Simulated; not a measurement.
# Simulated XPS, UPS and emission spectra of RbNO3, part 3 of 3

Wanted: projected DOS of RbNO3, weighted into photoemission and X-ray emission spectra, at several levels of theory.

DFT, PBEsol, plane-wave PAW, default files, scalar-relativistic (the session's first sound run).

So far. Step 2 (Self-consistent run, DOS and bands): At this level the gap is 3.03 eV on the path.

### 4. With LDA (continued)

Level of this step: DFT, LDA, plane-wave PAW, default files, scalar-relativistic.

This run's widths, added to any smearing of the DOS itself: Gaussian 0.15 eV, Lorentzian 0.2 eV plus 0.05 an eV of depth. Intensity against binding energy, zero at the valence-band maximum; values in % of the maximum within 13 eV:

| binding energy (eV) | 60 eV | 900 eV | 1486.7 eV | 8047.8 eV |
| --- | --- | --- | --- | --- |
| 0.0 | 24.0 | 4.58 | 2.33 | 0.552 |
| 2.5 | 19.3 | 4.09 | 2.26 | 0.902 |
| 5.0 | 1.73 | 2.06 | 1.81 | 1.61 |
| 7.5 | 25.7 | 26.3 | 23.4 | 20.7 |
| 10.0 | 4.66 | 13.4 | 12.2 | 11.0 |
| 12.5 | 0.552 | 1.45 | 1.34 | 1.35 |
| 15.0 | 0.432 | 0.997 | 0.880 | 0.951 |
| 17.5 | 1.09 | 2.21 | 1.80 | 1.70 |
| 20.0 | 11.9 | 22.0 | 16.9 | 11.8 |
| 22.5 | 1.19 | 4.58 | 4.51 | 8.94 |
| 25.0 | 5.92 | 22.5 | 21.7 | 41.2 |

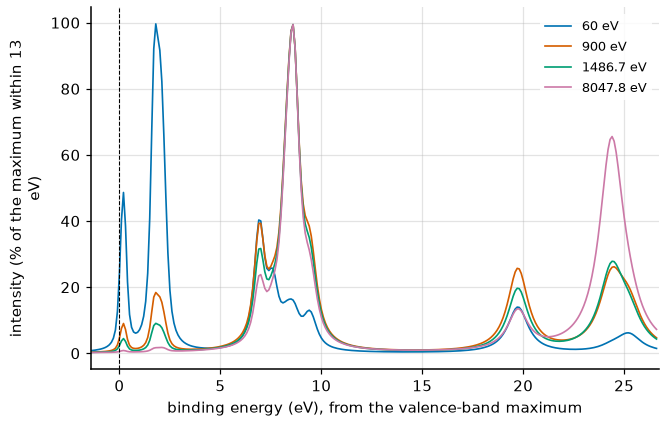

Intensity against binding energy.

Spectra as before, but with a recipe of its own (widths, and in some runs the light), which changes peak heights and what is resolved: Gaussian 0.15 eV, Lorentzian 0.2 eV plus 0.05 times the binding energy, unpolarised light, analyser at 54.7°, Fermi edge at 300 K; some photon energies differ too.

The two runs compared:

| quantity | this run | base run | difference |
| --- | --- | --- | --- |
| gap on the path (eV) | 2.9182 | 3.0304 | -0.112 |
| least direct gap on the path (eV) | 2.9182 | 3.0304 | -0.112 |
| gap on the k-mesh (eV) | 2.9182 | 3.0304 | -0.112 |

One result that differs is the gap on the k-mesh, 2.92 eV against 3.03 eV.

At this level the gap is 2.92 eV on the path.

### 5. Other settings

This step: DFT, PBEsol, plane-wave PAW, default files, scalar-relativistic; changed: scf.eigensolver.kind = "davidson", basis.precision = "f64".

Some settings are changed to see whether the read-outs move.

Contents of input.yaml:

```yaml
crystal:
  lattice:
    - [2.8197236477, 1.627968207, 3.4602663446]
    - [-2.8197236477, 1.627968207, 3.4602663446]
    - [0.0, -3.255936414, 3.4602663446]
  atoms:
    - { symbol: Rb, position: [0.505086, 0.505086, 0.505086] }
    - { symbol: O, position: [0.0951, 0.0951, 0.705558] }
    - { symbol: O, position: [0.705558, 0.0951, 0.0951] }
    - { symbol: O, position: [0.0951, 0.705558, 0.0951] }
    - { symbol: "N", position: [0.966257, 0.966257, 0.966257] }
kpoints:
  mp_grid: { grid: [6, 6, 6] }
scf:
  occupations: { method: fermi_dirac, width: 0.02 }
  n_extra_bands: 14
  eigensolver: { kind: davidson }
hamiltonian:
  xc: pbesol
  pseudopotentials: { kind: paw }
output:
  forces: true
  stress: true
  dos:
    projected: true
    de: 0.05
    e_range: [-30, 12]
    nscf_kmesh: { grid: [10, 10, 10] }
basis:
  precision: f64
```

Run with:

```
$ dft run input.yaml --threads 2 --pin off --max-ram 4096MiB --backend cpu --events-out ev --progress --plain --runs-dir out
```

Numbers of over 12 decimals in the logs are rounded to 6 here.

The program printed:

```text
[...]
Crystal: 5 atoms, lattice volume = 95.304 Å³
Basis set: ecut = 420 eV, 1883 PW (Γ), exchange–correlation on 64×64×64 points (8 copies of the dense FFT grid, shifted against one another)
Bands: 30, of which v1, the nominal top of the filled ones, is band 16 counted from 1 (15 counted from 0)
Symmetry: 6 space group operations
[...]
k-points: 32 of 216 (time reversal used)
[...]
SCF iter   1: F=—  HF=-5275.810359 eV  |F-HF|=—  |Δ(HF+E_count)|=         —  Δρ=6.32e-3  dr2=2.34e-2  ethr=1.77e-3  ⟨swp⟩=10.6  Hψ=5264  notcnv=0
[...]
SCF iter   7: F=-5275.805455 eV  HF=-5275.805455 eV  |F-HF|=5.69e-9  |Δ(HF+E_count)|=   1.62e-7  Δρ=1.49e-6  dr2=2.96e-9  ethr=3.27e-10  ⟨swp⟩=3.0  Hψ=1837  notcnv=0  defer=1
SCF 1 converged in 7 iterations: F = -5275.805455 eV  dr2 = 2.96e-9
  Residual-converged pass: ⟨swp⟩=3.0  Hψ=1748  notcnv=0  max |occ|·‖R‖ = 6.3e-6 eV (tolerance 6.7e-6 eV)  dr2=3.01e-9  dr2_onsite=1.36e-10  max |Δocc| = 0.0e0
[...]
SCF converged after 7 iterations
Free energy (F): -5275.805455 eV
[...]
Internal energy: -5275.805455 eV  (E = F + TS)
E sigma→0 (E₀):  -5275.805455 eV
Fermi energy:    2.953866 eV
[...]
--- Forces (eV/Å), atoms counted from 1 ---
  atom   1  Rb    -0.00000000    -0.00000000     0.10883413
  atom   2  O      0.00000000    -0.69017833    -0.02207441
  atom   3  O      0.59771197     0.34508917    -0.02207441
  atom   4  O     -0.59771197     0.34508917    -0.02207441
  atom   5  N     -0.00000000    -0.00000000    -0.04263032
  max |Σ_I F_I| component: 1.94e-5 eV/Å
--- Stress (GPa, compression-positive) ---
       -2.820689       0.000000      -0.000000
        0.000000      -2.820689       0.000000
       -0.000000       0.000000      -0.641362
  P = ⅓ Tr σ = -2.0942 GPa (-20.942 kbar)
--- Band table (eV; the first three rows and the last of 32) ---
  k-point 0: bands = [... 12 lower, -0.4753, -0.4369, -0.4369, 1.3755, 4.9201, 6.1138, 9.4816, 9.4816, ... 10 higher]
  k-point 1: bands = [... 12 lower, -0.5384, -0.3916, -0.3764, 1.3183, 4.8922, 6.4785, 9.3454, 9.6598, ... 10 higher]
  k-point 2: bands = [... 12 lower, -0.5968, -0.3244, -0.3006, 1.2049, 4.8646, 7.3357, 9.0237, 10.0576, ... 10 higher]
  k-point 31: bands = [... 12 lower, -0.5704, -0.1681, -0.1681, 1.4279, 4.4584, 8.3547, 9.5053, 10.4392, ... 10 higher]
```

Run time: 19 s. Hardware: 2 threads of Arm Neoverse V1, shared host; peak memory 0.41 GiB; 38 s of CPU time.

This step gave:

```yaml
free_energy: -5275.8055 eV
fermi_energy: 2.954 eV
pressure: -2.094 GPa
gap_on_the_k_mesh: 3.030 eV
share_of_occupied_states_in_no_projected_shell: 0.0065 of the occupied states in the window
```

Side by side:

| quantity | this run | base run | difference |
| --- | --- | --- | --- |
| gap on the k-mesh (eV) | 3.0304 | 3.0304 | -1.5e-5 |

The gap on the k-mesh moves by 0.00 eV at most against the base run, and the converged energy is the same to the last digits.

### 6. Outcome

| Property | Result |
| --- | --- |
| least gap on the mesh and the path | 3.03 eV |
| strongest listed peak within 13 eV of the zero, at 1486.7 eV | 8.6 eV binding, mostly Rb 4p |
| PBEsol (28 s on 2 threads) | gap 3.03 eV, highest Al Kα peak within 13 eV at 8.6 eV (Rb 4p) |
| spin–orbit (3 min on 2 threads) | gap 3.03 eV, highest Al Kα peak within 13 eV at 8.4 eV (Rb 4p) |
| LDA (28 s on 2 threads) | gap 2.92 eV, highest Al Kα peak within 13 eV at 8.6 eV (Rb 4p) |
| other settings (19 s on 2 threads) | gap 3.03 eV, highest Al Kα peak within 13 eV at 8.7 eV (Rb 4p) |

RbNO3 is an insulator or semiconductor at the base level (gap 3.03 eV), and its valence spectrum changes with photon energy as the shells' cross sections do. At 1486.7 eV the valence spectrum has its highest listed peaks within 13 eV at 7.1 eV (mixed, O 2s leading) and 8.6 eV (Rb 4p). The shell named is the one with most of the intensity, cross sections included, not always the one with most states there. With spin-orbit coupling on, the gap on the path stays within 0.02 eV. With LDA, the gap on the path moves from 3.03 to 2.92 eV. At 40.8 eV the area is led by O 2p (72 %), at 9251.7 eV by Rb 4p (44 %). Kohn–Sham levels aren't quasiparticle energies, so peak positions are approximate. Each run has its own recipe for the spectra (widths, photon energies, in some runs the light), so peak heights and places can differ between runs for that reason too. The structure comes from a computed Materials Project entry, not from a measurement. Semilocal Kohn–Sham gaps are too small as a rule. Runs of this task that aren't shown: a run on the same cell and settings as one shown.

[Logs are printed without paths, hosts, clocks, repeated set-up lines and the standing remarks that a program may print on its own settings, such as how far it seeks lower states.]

[Hosts, paths, dates, database ids (printed as entryN), source tags and the programs' standing remarks are cut or masked in the printed files.]

[Maps of the electrostatic potential energy from the program leave out the sawtooth potential of an applied field or a dipole correction, so their vacuum need not be flat; work functions include it.]

[Peak lists hold at most the 14 tallest peaks of each spectrum; further lines can be left out.]
